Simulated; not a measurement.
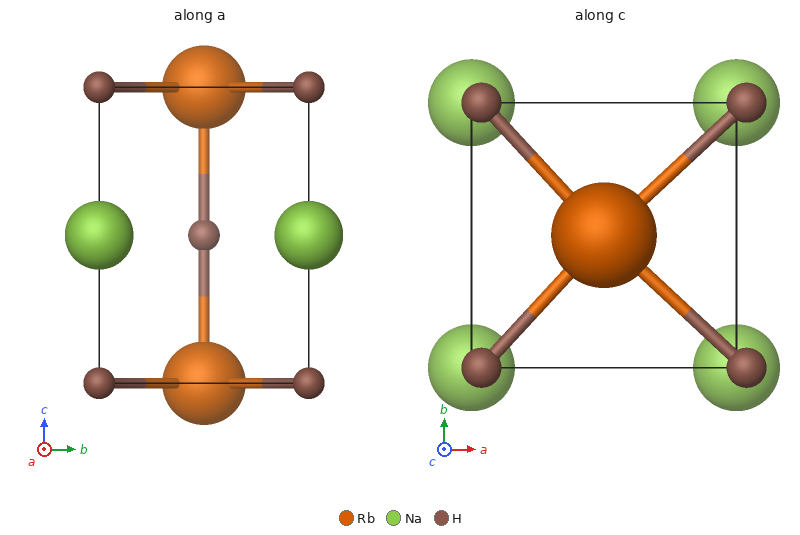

Structure drawing (ball-and-stick), viewed along the a axis and along the c axis. The wireframe shows the simulation cell.

The calculation's input:
```yaml
crystal:
  lattice:
    - [3.975275, 0.0, 0.0]
    - [0.0, 3.975275, 0.0]
    - [0.0, 0.0, 5.610411]
  atoms:
    - { symbol: Rb, position: [0.5, 0.5, 0.0] }
    - { symbol: Na, position: [0.0, 0.0, 0.5] }
    - { symbol: H, position: [0.0377332386, 0.0, 0.0] }
    - { symbol: H, position: [0.5, 0.5, 0.5] }
basis:
  ecutwfc: 420
kpoints:
  mp_grid: { grid: [8, 8, 6] }
hamiltonian:
  xc: pbe
scf:
  occupations: { method: gaussian, width: 0.02 }
output:
  forces: true
  stress: true
  eigenvalues: true
  populations: true
  write_density: true
  write_potential: true
  elf: true
  volumetric_format: npy
```
Run as:
```sh
dft run input.yaml --threads 1 --pin off --max-ram 1331MiB --backend cpu --events-out ev --progress --plain --runs-dir out
```

The numbers come from DFT PBE, scalar-relativistic, plane waves, PAW, using a basis cut at 420 eV, Brillouin-zone sampling on an 8×8×6 mesh, Gaussian smearing of 0.02 eV, no spin polarisation.

**Predict the gap.**

A semiconductor at this level, with a gap of 2.09 eV on the k-mesh (the true edges may lie between mesh points, so the gap can be somewhat smaller).

**Which way would the volume go on relaxing?**

The computed pressure is -0.2 GPa (stretched: it would shrink).

Its origin is a structure listed in the Materials Project. The cell was then strained or its atoms displaced on purpose. It went into a calculation with the program.

The PBE single point behind this (4 atoms in its input) took 17 s (wall time) on one thread (processor not recorded). The program was a development build.
